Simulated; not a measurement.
**Bands by layer and vacuum level of bilayer T-HfS2**

Wanted: the bands by layer, the work function or ionisation potential, and valence spectra of bilayer T-HfS2.

Method: DFT, PBE, plane-wave PAW, default files, scalar-relativistic, in the first sound run; inputs show where later runs differ.

## (1) The starting structure

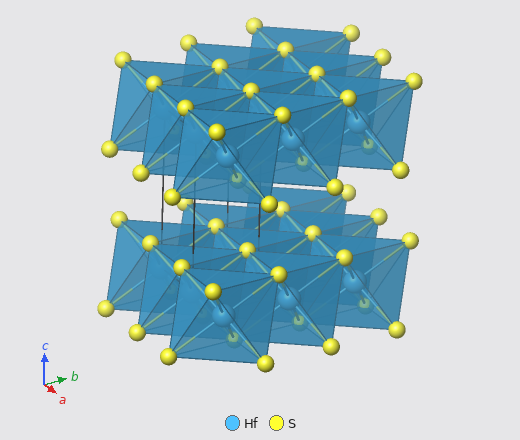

The cell as given, slightly off an axis (hafnium blue, sulfur yellow). 2×2×1 cells are drawn. Some periodic images of atoms are drawn too.

## (2) The crystal that the slab is cut from

The crystal itself, as given and without relaxation, is the reference for what the surface changes.

Input file input.yaml:

```yaml
crystal:
  lattice:
    - [3.63966418, 0.0, 0.0]
    - [-1.81983209, 3.1520416411, 0.0]
    - [0.0, 0.0, 6.05556247]
  atoms:
    - { symbol: Hf, position: [0.0, 0.0, 0.0] }
    - { symbol: S, position: [0.3333333333, 0.6666666667, 0.23604795] }
    - { symbol: S, position: [0.6666666667, 0.3333333333, 0.76395205] }
kpoints:
  mp_grid: { grid: [12, 12, 6] }
scf:
  occupations: { method: fermi_dirac, width: 0.02 }
  n_extra_bands: 12
hamiltonian:
  xc: pbe
  pseudopotentials: { kind: paw }
output:
  forces: true
  stress: true
  efg: { contact_densities: true }
  dos:
    projected: true
    de: 0.05
    e_range: [-30, 12]
    nscf_kmesh: { grid: [12, 12, 8] }
```

Command:

```sh
> dft run input.yaml --threads 4 --pin off --max-ram 12288MiB --backend cpu --events-out ev --progress --plain --runs-dir out
```

Numbers of over 12 decimals in the logs are rounded to 6 here.

Output:

```text
scf.n_extra_bands = 12 over 19 filled bands (N_el = 38.0): the run solves 31 bands
Hf: output.efg is read without spin–orbit coupling, which moves field gradients at and beside such atoms by some per cent and up to a factor of two; PAW files take it under magnetization.noncollinear and magnetization.spin_orbit
Engine: dft, aarch64-unknown-linux-gnu
Pseudopotentials: kind: paw
Pseudopotential: Hf, paw, valence charge 26, recommended cutoff 420 eV (normal), Hf.paw
Pseudopotential: S, paw, valence charge 6, recommended cutoff 420 eV (normal), S.paw
Functional definition: PBE
  parameter kappa = 0.804
  parameter beta = 0.066725
  exchange = pbe_x(kappa = kappa, mu = beta*pi^2/3)
  correlation = pbe_c(beta = beta)
Crystal: 3 atoms, lattice volume = 69.472 Å³
Basis set: ecut = 420 eV, 1317 PW (Γ), exchange–correlation on 50×50×90 points (8 copies of the dense FFT grid, shifted against one another)
Bands: 31, of which v1, the nominal top of the filled ones, is band 19 counted from 1 (18 counted from 0)
Symmetry: 12 space group operations
Space group: P-3m1 (ITA 164), of the structure as read, at distance tolerance 4.1e-5 Å
k-points: 100 of 864
Non-local potential: Hf, projectors of the file, l = 0: 3, l = 1: 2, l = 2: 2, l = 3: 3
Non-local potential: S, projectors of the file, l = 0: 2, l = 1: 2, l = 2: 2
PAW form: soft (Blöchl's): semilocal exchange-correlation on the pseudo side does not see the compensation charge
PAW one-centre angular grid: Hf, 590 points (default); XC on 64 Gauss nodes
PAW one-centre angular grid: S, 110 points (default); XC on 64 Gauss nodes
Initial density: superposition of atomic densities (neutral atoms: chi_scale 0, normalization atom), corrected by the library's trained network
Initial wavefunctions: pseudopotential atomic-orbital guess
Functional: x = pbe(κ = 0.804, μ = 0.219515), c = pbe(β = 0.066725)
SCF iter   1: F=—  HF=-17530.188976 eV  |F-HF|=—  |Δ(HF+E_count)|=         —  Δρ=1.36e-3  dr2=6.12e-4  ethr=1.77e-3  ⟨swp⟩=6.1  Hψ=14030  notcnv=0  defer=68
preconditioner: auto → Resta (q_TF=auto, 2.467 Å⁻¹)  ε∞=3.5  [insulator: Δε(μ)=1.183 eV  Ē_g=15.584 eV  σ=0.020 eV  W_gap=1.00  n_scr=22 (ndim 8)  ℏωp=24.4 eV  f_vac=0.109  D(μ)=0.00/eV (n_scr^D=0)  ε∞_Penn≈3.5]
SCF iter   2: F=—  HF=-17530.188339 eV  |F-HF|=—  |Δ(HF+E_count)|=   6.37e-4  Δρ=8.10e-4  dr2=2.70e-4  ethr=1.61e-6  ⟨swp⟩=2.5  Hψ=6303  notcnv=0  defer=519
SCF iter   3: F=—  HF=-17530.188721 eV  |F-HF|=—  |Δ(HF+E_count)|=   3.83e-4  Δρ=2.99e-4  dr2=1.96e-4  ethr=7.10e-7  ⟨swp⟩=2.0  Hψ=4589  notcnv=0  defer=519
SCF iter   4: F=—  HF=-17530.188672 eV  |F-HF|=—  |Δ(HF+E_count)|=   4.98e-5  Δρ=1.38e-4  dr2=4.16e-5  ethr=5.17e-7  ⟨swp⟩=2.8  Hψ=4104  notcnv=0  defer=519
SCF iter   5: F=—  HF=-17530.188655 eV  |F-HF|=—  |Δ(HF+E_count)|=   1.62e-5  Δρ=1.50e-4  dr2=4.25e-5  ethr=1.10e-7  ⟨swp⟩=3.0  Hψ=4617  notcnv=0  defer=519
SCF iter   6: F=—  HF=-17530.188646 eV  |F-HF|=—  |Δ(HF+E_count)|=   9.13e-6  Δρ=3.99e-5  dr2=2.92e-6  ethr=1.10e-7  ⟨swp⟩=2.1  Hψ=3898  notcnv=0  defer=519
SCF iter   7: F=—  HF=-17530.188647 eV  |F-HF|=—  |Δ(HF+E_count)|=   2.58e-7  Δρ=1.81e-5  dr2=6.44e-7  ethr=7.69e-9  ⟨swp⟩=2.0  Hψ=3023  notcnv=0  defer=519
SCF iter   8: F=-17530.188647 eV  HF=-17530.188647 eV  |F-HF|=1.21e-8  |Δ(HF+E_count)|=   7.94e-8  Δρ=3.48e-6  dr2=2.00e-8  ethr=2.63e-10  ⟨swp⟩=7.8  Hψ=15121  notcnv=0
SCF 1 converged in 8 iterations: F = -17530.188647 eV  dr2 = 2.00e-8
  greatest PAW one-centre occupation: 0.999 electrons in one spin orbital (limit 2), on the Hf atom at site 0 (counted from 0), in its partial waves of l = 0
NSCF: frozen V_eff on 131 k-points
SCF converged after 8 iterations
Free energy (F): -17530.188647 eV
Harris-Foulkes:  -17530.188647 eV  (|F-HF|=1.21e-8)
Internal energy: -17530.188647 eV  (E = F + TS)
E sigma→0 (E₀):  -17530.188647 eV
Fermi energy:    9.017342 eV
--- Per-component energies (eV) ---
  E_band       = -229.885069
  E_kinetic    = 634.539200
  E_local      = -8468.120537  (includes V_loc(G=0)·N_el)
  E_nonlocal   = -1186.849094
  E_hartree    = 3908.138260
  E_xc         = -494.157623
  E_vxc        = -440.854629  (∫ρ·V_xc dr)
  E_paw        = -8127.434420  (= ΣΔE_a)
  E_vpaw       = 1415.132691  (= ΣTr[D̂ρ^β])
  E_aug_tail   = 0.000002  (compensation charges beyond the density's cutoff)
  E_ewald      = -3796.304433
  E_smearing   = -0.000000  (= −TS)
  E_closure    = 0.000000  (closes the sum)
  Σ components = -17530.188647   (vs F -17530.188647, Δ=0.00e0)
--- Forces (eV/Å), atoms counted from 1 ---
  atom   1  Hf     0.00000000     0.00000000     0.00000000
  atom   2  S      0.00000000    -0.00000000     0.21810010
  atom   3  S      0.00000000     0.00000000    -0.21810010
  max |Σ_I F_I| component: 5.55e-17 eV/Å
--- Stress (GPa, compression-positive) ---
        1.551637       0.000000       0.000000
        0.000000       1.551637       0.000000
        0.000000       0.000000       2.433206
  P = ⅓ Tr σ = 1.8455 GPa (18.455 kbar)
--- PAW observables at the nuclei: V_zz in 10²¹ V/m², potentials from the cell's mean, atoms counted from 1 ---
  atom   1  Hf V_zz =    -1.515401   η = 0.0000   by run symmetry: allowed
            electrostatic potential = -14172.309693 V   contact ρ = 7528586.923674 e/Å³
  atom   2  S  V_zz =    -0.617365   η = 0.0000   by run symmetry: allowed
            electrostatic potential = -1635.156217 V   contact ρ = 19767.530199 e/Å³
  atom   3  S  V_zz =    -0.617365   η = 0.0000   by run symmetry: allowed
            electrostatic potential = -1635.156217 V   contact ρ = 19767.530199 e/Å³
--- Band table (eV; the first three rows and the last of 100) ---
  k-point 0: bands = [... 15 lower, 5.6554, 8.3608, 8.3840, 8.3840, 10.4409, 10.4409, 11.1250, 13.9351, ... 8 higher]
  k-point 1: bands = [... 15 lower, 5.6618, 7.9848, 8.3616, 8.3616, 10.4335, 10.4335, 11.2267, 14.0701, ... 8 higher]
  k-point 2: bands = [... 15 lower, 5.6746, 7.2477, 8.3173, 8.3173, 10.4186, 10.4186, 11.3437, 14.2265, ... 8 higher]
  k-point 99: bands = [... 15 lower, 4.8177, 6.3912, 6.6577, 6.6577, 11.2051, 11.8753, 11.8753, 14.6459, ... 8 higher]
```

The job ended after 7.3 s (4 threads of Arm Neoverse V1, shared host; peak memory 0.53 GiB; 24 s of CPU time).

Reading the cycles: dr2 is the Hartree energy of the density residual (eV), the measure of convergence; HF is the Harris–Foulkes estimate of the energy, which meets the free energy F at convergence.

Numbers from this step:

```
free energy                                    : -17530.1886 eV
Fermi energy                                   : 9.017 eV
symmetry operations                            : 12
pressure                                       : 1.845 GPa
gap on the k-mesh                              : 1.190 eV
zero of energy                                 : valence-band maximum
share of occupied states in no projected shell : 0.0047 of the occupied states in the window
```

This run's widths, added to any smearing of the DOS itself: Gaussian 0.2 eV, Lorentzian 0.2 eV plus 0.05 an eV of depth. Table of intensity by binding energy, zero at the valence-band maximum; values in % of the maximum within 13 eV:

| binding energy (eV) | 21.2 eV | 60 eV | 1486.7 eV | 5414.7 eV | 8047.8 eV |
| --- | --- | --- | --- | --- | --- |
| 0 | 9.74 | 4.23 | 0.336 | 0.588 | 0.735 |
| 2 | 68.7 | 29.7 | 2.02 | 6.19 | 8.59 |
| 4 | 40.9 | 18.3 | 1.51 | 5.01 | 7.53 |
| 6 | 1.78 | 1.35 | 0.563 | 0.748 | 0.880 |
| 8 | 0.544 | 1.59 | 1.19 | 1.36 | 1.48 |
| 10 | 0.271 | 6.29 | 5.05 | 5.83 | 6.46 |
| 12 | - | 92.6 | 92.9 | 93.0 | 92.8 |
| 14 | - | 4.24 | 3.80 | 4.12 | 4.41 |

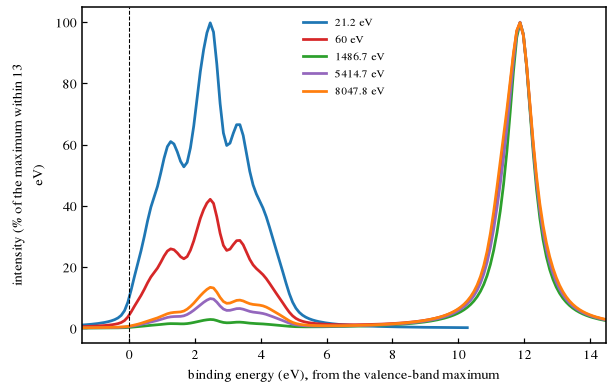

Intensity, plotted against binding energy.

Maxima picked by a test of local sharpness, so broad peaks and shoulders can be missing; peaks within 0.45 eV of a curve's cut are left out. Valence peaks, by row:

| photon energy (eV) | binding energy (eV) | height (% of the maximum within 13 eV) | main shell | its share (%) |
| --- | --- | --- | --- | --- |
| 21.2 | 3.345 | 66.98 | S 3p | 61.86 |
| 21.2 | 2.495 | 100 | S 3p | 53.85 |
| 21.2 | 1.295 | 61.1 | S 3p | 79.78 |
| 60 | 11.84 | 100 | Hf 4f | 77.98 |
| 60 | 3.345 | 28.91 | S 3p | 59.44 |
| 60 | 2.495 | 42.24 | S 3p | 52.88 |
| 60 | 1.295 | 26.03 | S 3p | 77.68 |
| 1487 | 11.89 | 100 | Hf 4f | 97.11 |
| 5415 | 11.84 | 100 | Hf 4f | 84.58 |
| 5415 | 3.345 | 6.526 | Hf 5d | 64.29 |
| 5415 | 2.495 | 9.808 | Hf 5d | 77.52 |
| 8048 | 11.84 | 100 | Hf 4f | 74.12 |
| 8048 | 3.345 | 9.277 | Hf 5d | 62.45 |
| 8048 | 2.495 | 13.51 | Hf 5d | 77.68 |

The spectra weight each projected shell by its atomic cross section (Dirac–Hartree–Slater) and angular factor, for linear light with the analyser at 0° from the polarisation. Broadening, on top of any smearing of the DOS itself: a Gaussian of 0.2 eV and a Lorentzian of 0.2 eV plus 0.05 times the binding energy (full widths), Fermi edge at 300 K. Curves are cut 10 eV under the photon energy, above any shell that the free atom's threshold puts out of reach, or at the lower edge of the window: 10.3 eV at 21.2 eV, 14.5 eV at 60 eV, 14.5 eV at 1486.7 eV, 14.5 eV at 5414.7 eV and 14.5 eV at 8047.8 eV. Dipole terms alone, which is rough above 3 keV; no background, satellites or final-state effects.

Share of each shell in the spectrum's area (%), by photon energy:

```
shell  21.2 eV  60 eV  1486.7 eV  5414.7 eV  8047.8 eV
Hf 6s      0.0    0.1        0.2        1.6        3.3
Hf 5d     34.3   16.8        2.7       10.5       13.1
Hf 4f      0.0   39.5       90.6       66.6       52.5
 S 3s      0.0   16.3        4.4       19.0       28.8
 S 3p     65.4   27.2        2.1        2.1        2.0
```

(Continued in part 2 of 4.)

[Logs are printed without paths, hosts, clocks, repeated set-up lines and the standing remarks that a program may print on its own settings, such as how far it seeks lower states.]

[Hosts, paths, dates, database ids (printed as entryN), source tags and the programs' standing remarks are cut or masked in the printed files.]

[Maps of the electrostatic potential energy from the program leave out the sawtooth potential of an applied field or a dipole correction, so their vacuum need not be flat; work functions include it.]
